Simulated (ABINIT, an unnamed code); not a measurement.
Consider AlN, space group Fm-3m.

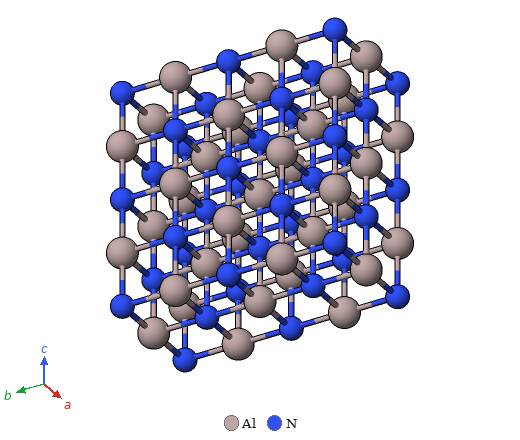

The structure (aluminium light grey, nitrogen blue). 1×2×2 conventional cells are drawn. Some periodic images of atoms are drawn too.

It takes space group Fm-3m (No. 225, cubic). The conventional cell has a = 4.004 Å, b = 4.004 Å, c = 4.004 Å, α = 90.00°, β = 90.00°, γ = 90.00°. Nearest to Al lie 6 N at 2.00 Å. Nearest to N lie 6 Al at 2.00 Å. Farther neighbours and most contacts between anions are not listed.

```cif
data_structure
_symmetry_space_group_name_H-M 'P 1'
_symmetry_Int_Tables_number 1
_cell_length_a 2.8310
_cell_length_b 2.8310
_cell_length_c 2.8310
_cell_angle_alpha 60.000
_cell_angle_beta 60.000
_cell_angle_gamma 60.000
_cell_volume 16.04
loop_
_atom_site_label
_atom_site_type_symbol
_atom_site_fract_x
_atom_site_fract_y
_atom_site_fract_z
_atom_site_occupancy
Al1 Al 0.50000 0.50000 0.50000 1
N2 N 0.00000 0.00000 0.00000 1
```

Computed with ABINIT 10.8.3: DFT LDA, scalar-relativistic, plane waves, PseudoDojo norm-conserving pseudopotentials. Run with cutoff 36 Ha, 6×6×6 k-mesh, ecutsm 0.5 Ha, nonlocal form spherical harmonics, fixed occupations, q point (0, 0, 0), field response on, strain response on, tolvrs 1.00e-10.

Question: Predict the Born charge (rows field, columns displacement), before the sum rule.

Neutrality makes the Born charges add up to zero. The most electronegative element, N, alone carries negative charge. Mean Born charge (rows field, columns displacement), before the sum rule: Al1 2.93, N2 -2.93 e.

Born charge (rows field, columns displacement), before the sum rule (e), principal values of the symmetric part by kind of site:

| atom | atoms with these values | low | middle | high | mean |
| --- | --- | --- | --- | --- | --- |
| Al1 | 1 | 2.93 | 2.93 | 2.93 | 2.93 |
| N2 | 1 | -2.93 | -2.93 | -2.93 | -2.93 |

In full for N2:

```
-2.93  0.00  0.00
 0.00 -2.93  0.00
 0.00  0.00 -2.93
```

Measured cost of this study's runs, whether or not they are used above (ABINIT, LDA, AlN, 2 atoms, k-mesh 6×6×6, cutoff 36 Ha), all on 2 MPI ranks of Arm Neoverse N1, shared host:

| run | wall time |
| --- | --- |
| single point | 7 s |
| zone-centre linear response | 5.5 min |

Each time is that of one step. Some steps read the files of earlier runs, which need not all be listed here.

[Host names and launcher messages were left out of these logs when they were recorded.]

[Logs are printed without paths, hosts, clocks, repeated set-up lines and the standing remarks that a program may print on its own settings, such as how far it seeks lower states.]

[Hosts, paths, dates, database ids (printed as entryN), source tags and the programs' standing remarks are cut or masked in the printed files.]
